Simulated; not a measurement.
# Tl_Al in Al₂O₃: formation energy and charge states

Tl on an Al site (Tl_Al) in Al₂O₃ (R3̄c), in a supercell of 80 atoms. The energies are PBEsol results of an electronic-structure code. Formation energies are given with chemical potentials of the pure elements. For Al that is the Al-rich limit. Other conditions shift all charge states alike, by an amount that depends on the compounds of Tl too. The solid line is the lowest formation energy, dotted lines continue each charge state, and the slope is the charge.

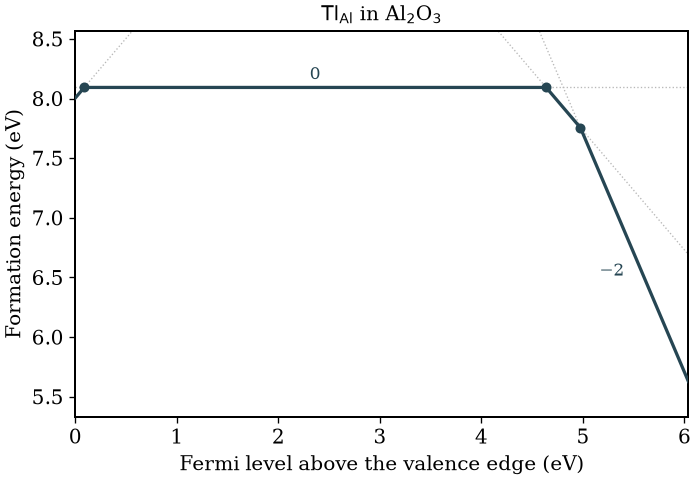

**Which charge state is the lowest with the Fermi level 2.4 eV above the valence edge, and what does the defect cost there?** 0, at 8.09 eV.

**Where is the level ε(0/−1)?** 4.64 eV above the valence edge, which is 1.40 eV below the conduction edge.

**Does it act as a donor or an acceptor when the Fermi level is in the middle of the gap?** Neither: it is neutral there.

Levels within about 0.2 eV of a band edge can't be told from shallow ones in a cell of 80 atoms. Charge states from +1 to −2 were run. The corrections for finite cell size reach 0.52 eV. PBEsol gives a gap of 6.04 eV, probably less than the measured one, and it can misplace deep levels by an eV or more. The chemical potential of Tl is that of the pure element; where a compound with the host's elements holds it more firmly, the true limit is lower, which raises all these energies alike and leaves the levels alone.

Unless a measurement is named, the values are calculated.

Wall times in the study that this comes from, which may hold more runs than are used here, all on 4 threads of Arm Neoverse V1, shared host:

| run | level | formula | atoms | charge | k-mesh | cutoff | runs | wall time |
| --- | --- | --- | --- | --- | --- | --- | --- | --- |
| relaxation of atoms | PBEsol | Al31TlO48 | 80 | -2 | 1×1×1 | 420 eV | 1 | 73 s |
| relaxation of atoms | PBEsol, spin-polarised | Al31TlO48 | 80 | -1 | 1×1×1 | 420 eV | 1 | 2.1 min |
| relaxation of atoms | PBEsol | Al31TlO48 | 80 | 0 | 1×1×1 | 420 eV | 1 | 54 s |
| relaxation of atoms | PBEsol, spin-polarised | Al31TlO48 | 80 | 0 | 1×1×1 | 420 eV | 1 | 3.2 min |
| relaxation of atoms | PBEsol, spin-polarised | Al31TlO48 | 80 | +1 | 1×1×1 | 420 eV | 2 | 2.5 to 2.6 min each |
| relaxation of atoms and bands | PBEsol | Al2O3 | 10 | 0 | 2×2×2 | 420 eV | 1 | 2.9 s |
| SCF, from a saved state | PBEsol | Al31TlO48 | 80 | -2 | 2×2×2 | 420 eV | 1 | 37 s |
| SCF, from a saved state | PBEsol | Al31TlO48 | 80 | 0 | 2×2×2 | 420 eV | 5 | 29 to 69 s each |
| SCF and fields at the nuclei, from a saved state | PBEsol, spin-polarised | Al31TlO48 | 80 | -1 | 2×2×2 | 420 eV | 1 | 2.5 min |
| SCF and fields at the nuclei, from a saved state | PBEsol, spin-polarised | Al31TlO48 | 80 | 0 | 2×2×2 | 420 eV | 1 | 2.7 min |
| SCF and fields at the nuclei, from a saved state | PBEsol, spin-polarised | Al31TlO48 | 80 | +1 | 2×2×2 | 420 eV | 2 | 2.7 to 2.9 min each |
| SCF and bands | PBEsol | Al2O3 | 10 | 0 | 4×4×4 | 420 eV | 1 | 2.9 s |
| place-levels (post-processing) | PBEsol | Al31TlO48 | 80 | 0 | – | – | 1 | 0.67 s |

Each time is that of one step. Some steps read the files of earlier runs, which need not all be listed here.
